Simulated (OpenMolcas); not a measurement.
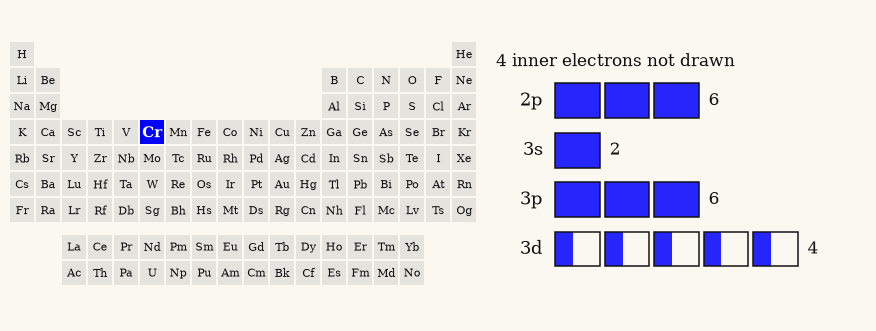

**Figure 1.** Left, the place of chromium in the periodic table; right, the outer shells of the leading configuration of the lowest level: a box for each of the 2l + 1 orbitals, shaded by the share of the shell that is filled, with the electron count at the right.

**Multiconfigurational calculation for Cr²⁺ (part 1 of 2)**

System: Cr²⁺, among 6 point charges of −0.98 e at 1.66 Å, octahedron (Oh), whose field is part of the energies.
Method: state-averaged CASSCF, active space 4 electrons in the shell 3d, basis ANO-RCC-VDZP, DKH2 scalar Hamiltonian, spin-orbit coupling by RASSI with atomic mean-field integrals (OpenMolcas).

### Input
```
&GATEWAY
Coord
1

Cr 0.0 0.0 0.0
Basis=ANO-RCC-VDZP
Group=XYZ
NoMove
AngMom=0.0 0.0 0.0
AMFI
XField
3 Angstrom 0
1.660000 0.000000 0.000000 -0.980000
0.000000 1.660000 0.000000 -0.980000
0.000000 0.000000 1.660000 -0.980000
&SEWARD
&RASSCF
FileOrb=start.orb
Symmetry=1
Spin=5
nActEl=4 0 0
Inactive=3 6
Ras2=5 0
CIRoot=5 5 1
SDav=5
CIMx=300
Iter=120 100
PrWF=0.3
OrbListing=Nothing
MaxOrb=0
>>> COPY $Project.JobIph JOB001
&RASSCF
FileOrb=start.orb
Symmetry=1
Spin=3
nActEl=4 0 0
Inactive=3 6
Ras2=5 0
CIRoot=45 45 1
SDav=45
CIMx=300
Iter=120 100
PrWF=0.3
OrbListing=Nothing
MaxOrb=0
>>> COPY $Project.JobIph JOB002
&RASSCF
FileOrb=start.orb
Symmetry=1
Spin=1
nActEl=4 0 0
Inactive=3 6
Ras2=5 0
CIRoot=50 50 1
SDav=50
CIMx=300
Iter=120 100
PrWF=0.3
OrbListing=Nothing
MaxOrb=0
>>> COPY $Project.JobIph JOB003
&RASSI
NrOfJobIphs=3 5 45 50
1 2 3 4 5
1 2 3 4 5 6 7 8 9 10 11 12 13 14 15 16 17 18 19 20 21 22 23 24 25 26 27
28 29 30 31 32 33 34 35 36 37 38 39 40 41 42 43 44 45
1 2 3 4 5 6 7 8 9 10 11 12 13 14 15 16 17 18 19 20 21 22 23 24 25 26 27
28 29 30 31 32 33 34 35 36 37 38 39 40 41 42 43 44 45 46 47 48 49 50
IphNames
JOB001
JOB002
JOB003
EJob
SpinOrbit
DIPRint=1.0
SOCoupling=1000.0
Subsets=2
Property=9
'ANGMOM' 1 'ANGMOM' 2 'ANGMOM' 3 'MLTPL  1' 1 'MLTPL  1' 2 'MLTPL  1' 3
'AMFI' 1 'AMFI' 2 'AMFI' 3
SOProperty=3
'ANGMOM' 1 'ANGMOM' 2 'ANGMOM' 3
```

The file start.orb holds starting orbitals from an earlier step. A driver script formed the levels outside the program, from RASSI's spin-orbit matrix and the active-space energies, averaged over the components of each term or state.

Hardware: 1 CPU thread, shared host.

Command:
```bash
OMP_NUM_THREADS=1 MOLCAS_MEM=1689 MOLCAS_PROJECT=a pymolcas a.inp > a.log  # once for each step of the input, in one work folder
```

### Log (extracts)
```
--- SEWARD ---
Basis set label: CR.ANO-RCC...5S4P2D1F.

      Electronic valence basis set:
      ------------------
      Associated Effective Charge  24.000000 au
      Associated Actual Charge     24.000000 au
      Nuclear Model: Point charge

      Shell  nPrim  nBasis  Cartesian Spherical Contaminant
         s      21       5        X
         p      15       4        X
         d      10       2                 X
         f       6       1                 X
                  Relativistic Douglas-Kroll-Hess integrals:
                    - DKH order of Hamiltonian: 2
                    - DKH order of Properties : 0
                  Atomic mean-field integrals
--- RASSCF ---
Wave function specifications:
      -----------------------------

      Number of closed shell electrons          18
      Number of electrons in active shells       4
      Max number of holes in RAS1 space          0
      Max nr of electrons in RAS3 space          0
      Number of inactive orbitals                9
      Number of active orbitals                  5
      Number of secondary orbitals              20
      Spin quantum number                      2.0
      State symmetry                             1
Orbital specifications:
      -----------------------

      Symmetry species                           1   2
                                                ag  au
      Frozen orbitals                            0   0
      Inactive orbitals                          3   6
      Active orbitals                            5   0
      RAS1 orbitals                              0   0
      RAS2 orbitals                              5   0
      RAS3 orbitals                              0   0
      Secondary orbitals                         7  13
      Deleted orbitals                           0   0
      Number of basis functions                 15  19
      Number of CSFs                             5
      Number of root(s) required                 5
      Iter CI   SX   CI       RASSCF       Energy    max ROT     max BLB   max BLB  Level Ln srch  Step   QN
          iter iter root      energy       change     param      element    value   shift minimum  type update
 Nr of preliminary CI iterations:   1
      Total energies have been shifted. Add                -1000.00 au
        1   1    6    0   -52.57456564    0.00E+00  -1.11E-01*   5  11 2 -1.69E-01*  0.46   0.00    SX    NO
        2   1    6    0   -52.62483470   -5.03E-02*  2.71E-02    4  10 2  1.16E-01*  0.62   0.00    SX    NO
        3   1    6    0   -52.63152004   -6.69E-03* -1.48E-02    5  11 2 -2.20E-02*  0.56   0.00    SX    NO
        4   1    6    0   -52.63229103   -7.71E-04* -3.82E-03    6  12 2  1.25E-02*  0.58   0.00    SX    NO
        5   1    5    0   -52.63239699   -1.06E-04* -1.84E-03    6  13 1  2.85E-03*  0.58   0.85    QN   YES
        6   1    5    0   -52.63241295   -1.60E-05* -9.71E-04    8  15 1  8.61E-04*  0.58   1.37    QN   YES
        7   1    4    0   -52.63241488   -1.92E-06*  7.91E-05    4  11 1 -8.90E-05   0.58   1.06    QN   YES
        8   1    4    0   -52.63241490   -2.71E-08*  2.51E-05    3  10 1 -2.40E-05   0.58   1.26    QN   YES
        9   1    3    0   -52.63241491   -2.44E-09   3.34E-06    3  10 1 -7.99E-06   0.58   1.12    QN   YES
      Convergence after  9 iterations
       10   1    3    0   -52.63241491   -8.46E-11   3.34E-06    5   8 2  1.53E-06   0.58   1.12    QN   YES
      Natural orbitals and occupation numbers for root  1
      sym 1:   0.000000   1.000000   1.000000   1.000000   1.000000
      Natural orbitals and occupation numbers for root  2
      sym 1:   1.000000   1.000000  -0.000000   1.000000   1.000000
      Natural orbitals and occupation numbers for root  3
      sym 1:   0.000000   1.000000   1.000000   1.000000   1.000000
::    RASSCF root number  1 Total energy:  -1052.65390561
::    RASSCF root number  2 Total energy:  -1052.65390561
::    RASSCF root number  3 Total energy:  -1052.61808777
::    RASSCF root number  4 Total energy:  -1052.61808777
::    RASSCF root number  5 Total energy:  -1052.61808777
--- RASSCF ---
Wave function specifications:
      -----------------------------

      Number of closed shell electrons          18
      Number of electrons in active shells       4
      Max number of holes in RAS1 space          0
      Max nr of electrons in RAS3 space          0
      Number of inactive orbitals                9
      Number of active orbitals                  5
      Number of secondary orbitals              20
      Spin quantum number                      1.0
      State symmetry                             1
Orbital specifications:
      -----------------------

      Symmetry species                           1   2
                                                ag  au
      Frozen orbitals                            0   0
      Inactive orbitals                          3   6
      Active orbitals                            5   0
      RAS1 orbitals                              0   0
      RAS2 orbitals                              5   0
      RAS3 orbitals                              0   0
      Secondary orbitals                         7  13
      Deleted orbitals                           0   0
      Number of basis functions                 15  19
      Number of CSFs                            45
      Number of root(s) required                45
      Iter CI   SX   CI       RASSCF       Energy    max ROT     max BLB   max BLB  Level Ln srch  Step   QN
          iter iter root      energy       change     param      element    value   shift minimum  type update
 Nr of preliminary CI iterations:   1
      Total energies have been shifted. Add                -1000.00 au
        1   1    4    0   -52.49849064    0.00E+00   1.38E-02    6  13 1 -1.83E-02*  0.57   0.00    SX    NO
        2   1    6    0   -52.49971269   -1.22E-03* -1.71E-03    6  10 2 -1.75E-02*  0.54   0.00    SX    NO
        3   1    5    0   -52.49986275   -1.50E-04* -1.72E-03    6  13 1 -2.28E-03*  0.55   0.00    SX    NO
        4   1    5    0   -52.49988189   -1.91E-05* -2.06E-04    6  10 2 -2.14E-03*  0.55   0.00    SX    NO
        5   1    4    0   -52.49988436   -2.47E-06* -2.10E-04    6  13 1 -2.92E-04*  0.55   0.95    QN   YES
        6   1    4    0   -52.49988472   -3.58E-07*  4.00E-05    6  13 1 -4.40E-05   0.55   1.19    QN   YES
        7   1    3    0   -52.49988473   -9.97E-09   6.76E-07    6   7 2  3.52E-06   0.55   1.00    QN   YES
      Convergence after  7 iterations
        8   1    3    0   -52.49988473   -1.41E-11   6.76E-07    6   7 2  9.43E-07   0.55   1.00    QN   YES
      Natural orbitals and occupation numbers for root  1
      sym 1:   0.088308   1.005955   0.030996   0.991785   1.882956
      Natural orbitals and occupation numbers for root  2
      sym 1:   0.030363   0.990708   0.090749   1.880789   1.007391
      Natural orbitals and occupation numbers for root  3
      sym 1:   0.030533   1.874051   0.095965   1.002011   0.997439
::    RASSCF root number  1 Total energy:  -1052.59274820
::    RASSCF root number  2 Total energy:  -1052.59274820
::    RASSCF root number  3 Total energy:  -1052.59274820
::    RASSCF root number  4 Total energy:  -1052.56484074
::    RASSCF root number  5 Total energy:  -1052.56484074
::    RASSCF root number  6 Total energy:  -1052.56271909
::    RASSCF root number  7 Total energy:  -1052.56271909
::    RASSCF root number  8 Total energy:  -1052.56271909
::    RASSCF root number  9 Total energy:  -1052.55953876
::    RASSCF root number 10 Total energy:  -1052.55953876
::    RASSCF root number 11 Total energy:  -1052.55953876
::    RASSCF root number 12 Total energy:  -1052.55120061
::    RASSCF root number 13 Total energy:  -1052.54763371
::    RASSCF root number 14 Total energy:  -1052.53212188
::    RASSCF root number 15 Total energy:  -1052.53212188
::    RASSCF root number 16 Total energy:  -1052.53089389
::    RASSCF root number 17 Total energy:  -1052.53089389
::    RASSCF root number 18 Total energy:  -1052.53089389
::    RASSCF root number 19 Total energy:  -1052.52457033
::    RASSCF root number 20 Total energy:  -1052.52457033
::    RASSCF root number 21 Total energy:  -1052.52457033
::    RASSCF root number 22 Total energy:  -1052.51764896
::    RASSCF root number 23 Total energy:  -1052.51764896
::    RASSCF root number 24 Total energy:  -1052.51764896
::    RASSCF root number 25 Total energy:  -1052.49712341
::    RASSCF root number 26 Total energy:  -1052.49712341
::    RASSCF root number 27 Total energy:  -1052.49712341
::    RASSCF root number 28 Total energy:  -1052.49674774
::    RASSCF root number 29 Total energy:  -1052.49674774
::    RASSCF root number 30 Total energy:  -1052.49054104
--- RASSCF ---
Wave function specifications:
      -----------------------------

      Number of closed shell electrons          18
      Number of electrons in active shells       4
      Max number of holes in RAS1 space          0
      Max nr of electrons in RAS3 space          0
      Number of inactive orbitals                9
      Number of active orbitals                  5
      Number of secondary orbitals              20
      Spin quantum number                      0.0
      State symmetry                             1
Orbital specifications:
      -----------------------

      Symmetry species                           1   2
                                                ag  au
      Frozen orbitals                            0   0
      Inactive orbitals                          3   6
      Active orbitals                            5   0
      RAS1 orbitals                              0   0
      RAS2 orbitals                              5   0
      RAS3 orbitals                              0   0
      Secondary orbitals                         7  13
      Deleted orbitals                           0   0
      Number of basis functions                 15  19
      Number of CSFs                            50
      Number of root(s) required                50
      Iter CI   SX   CI       RASSCF       Energy    max ROT     max BLB   max BLB  Level Ln srch  Step   QN
          iter iter root      energy       change     param      element    value   shift minimum  type update
 Nr of preliminary CI iterations:   1
      Total energies have been shifted. Add                -1000.00 au
        1   1    3    0   -52.43430568    0.00E+00   6.58E-03    6  13 1 -8.70E-03*  0.54   0.00    SX    NO
        2   1    5    0   -52.43459858   -2.93E-04*  7.86E-04    4  12 2 -8.00E-03*  0.53   0.00    SX    NO
        3   1    5    0   -52.43463487   -3.63E-05* -8.46E-04    6  13 1 -1.12E-03*  0.53   0.00    SX    NO
        4   1    5    0   -52.43463956   -4.69E-06*  9.79E-05    4  12 2 -1.01E-03*  0.53   0.00    SX    NO
        5   1    4    0   -52.43464018   -6.15E-07*  9.68E-05    6  13 1 -1.49E-04*  0.53   0.88    QN   YES
        6   1    4    0   -52.43464027   -9.08E-08* -2.45E-05    6  13 1 -2.64E-05   0.53   1.22    QN   YES
        7   1    3    0   -52.43464027   -3.68E-09  -4.04E-07    4   9 2  2.15E-06   0.53   1.01    QN   YES
      Convergence after  7 iterations
        8   1    3    0   -52.43464027   -5.23E-12  -4.04E-07    4   9 2  4.10E-07   0.53   1.01    QN   YES
      Natural orbitals and occupation numbers for root  1
      sym 1:   1.822244   0.056036   0.108543   0.842401   1.170775
      Natural orbitals and occupation numbers for root  2
      sym 1:   1.436611   0.090604   0.061579   1.725052   0.686154
      Natural orbitals and occupation numbers for root  3
      sym 1:   0.108606   1.168363   0.037700   1.842581   0.842750
::    RASSCF root number  1 Total energy:  -1052.54922380
::    RASSCF root number  2 Total energy:  -1052.54922380
::    RASSCF root number  3 Total energy:  -1052.54922380
::    RASSCF root number  4 Total energy:  -1052.54512334
::    RASSCF root number  5 Total energy:  -1052.54512334
::    RASSCF root number  6 Total energy:  -1052.52693209
::    RASSCF root number  7 Total energy:  -1052.52155409
::    RASSCF root number  8 Total energy:  -1052.52086902
::    RASSCF root number  9 Total energy:  -1052.52086902
::    RASSCF root number 10 Total energy:  -1052.52086902
::    RASSCF root number 11 Total energy:  -1052.51434206
::    RASSCF root number 12 Total energy:  -1052.51434206
::    RASSCF root number 13 Total energy:  -1052.51434206
::    RASSCF root number 14 Total energy:  -1052.49545942
::    RASSCF root number 15 Total energy:  -1052.49545942
::    RASSCF root number 16 Total energy:  -1052.48605128
::    RASSCF root number 17 Total energy:  -1052.48605128
::    RASSCF root number 18 Total energy:  -1052.48605128
::    RASSCF root number 19 Total energy:  -1052.47641307
::    RASSCF root number 20 Total energy:  -1052.47641307
::    RASSCF root number 21 Total energy:  -1052.47432717
::    RASSCF root number 22 Total energy:  -1052.45622798
::    RASSCF root number 23 Total energy:  -1052.45622798
::    RASSCF root number 24 Total energy:  -1052.45622798
::    RASSCF root number 25 Total energy:  -1052.45002108
::    RASSCF root number 26 Total energy:  -1052.45002108
::    RASSCF root number 27 Total energy:  -1052.45002108
::    RASSCF root number 28 Total energy:  -1052.43517446
::    RASSCF root number 29 Total energy:  -1052.43517446
::    RASSCF root number 30 Total energy:  -1052.43517446
```

(Continued in part 2.) Outcome of the run: converged.

Cost: the OpenMolcas run behind this took 16 s (wall time) on one thread (processor not recorded).
